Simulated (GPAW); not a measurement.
**NaH (Fm-3m): how ε∞ follows the gap**

The empty bands of NaH (Fm-3m) are shifted up rigidly by Δ, and ε∞ is computed for each shift.

The structure is cubic, space group Fm-3m (No. 225). Conventional cell: a = 4.880 Å, b = 4.880 Å, c = 4.880 Å, α = 90.00°, β = 90.00°, γ = 90.00°. Na on site a is surrounded by 6 H at 2.44 Å. H on site b has 6 Na at 2.44 Å as nearest neighbours.

Method: GPAW 26.7.0, PBE, RPA, k-mesh 12×12×12, local fields up to 50 eV, Lorentzian half width 0.15 eV.

Launch of the response step: `OMP_NUM_THREADS=1 python df.py`. The series took 69 s in all, its band step included, on 1 thread of Arm Neoverse V1 (shared host).

```
Δ (eV)     ε∞
  0.00  2.819
  0.40  2.716
  0.80  2.625
  1.20  2.543
  1.60  2.470
  2.00      ?
```

With one effective transition at E₀ and fixed dipole strength, ε∞ − 1 = A/(E₀ + Δ), so 1/(ε∞ − 1) is linear in Δ.

Working, on the rows shown:

| x = Δ (eV) | y = 1/(ε∞ − 1) |
| --- | --- |
| 0 | 0.549753 |
| 0.4 | 0.582751 |
| 0.8 | 0.615385 |
| 1.2 | 0.648088 |
| 1.6 | 0.680272 |

Means: x̄ = 0.8, ȳ = 0.61525. Σ(x − x̄)(y − ȳ) = 0.1306, Σ(x − x̄)² = 1.6. Slope = 0.1306 / 1.6 = 0.08159; intercept = ȳ − slope · x̄ = 0.54997. Turned back into ε∞, the line misses the rows shown by at most 0.00073.

Question: Fill in the last column of the withheld row.

Answer: At x = 2 the line gives y = 0.71316, that is 2.402. The run gave 2.404, so the extrapolation is off by 0.0018, 0.4 % of the range in the table.

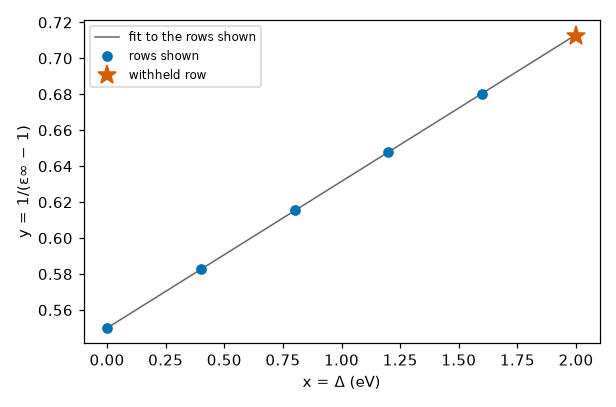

Refitted with all rows, the slope is 0.08127 and the intercept 0.55015. These give E₀ = intercept/slope = 6.8 eV. Over the first step ε∞ falls by 9 % per eV. Excitons are left out; PBE gaps are as a rule too small. The values come from a sum over the points of one k-mesh and carry its error, which grows as the direct gap shrinks. The local-field cutoff holds few shells of reciprocal vectors for this small cell, so ε∞ can read a few per cent high.

[Logs are printed without paths, hosts, clocks, repeated set-up lines and the standing remarks that a program may print on its own settings, such as how far it seeks lower states.]
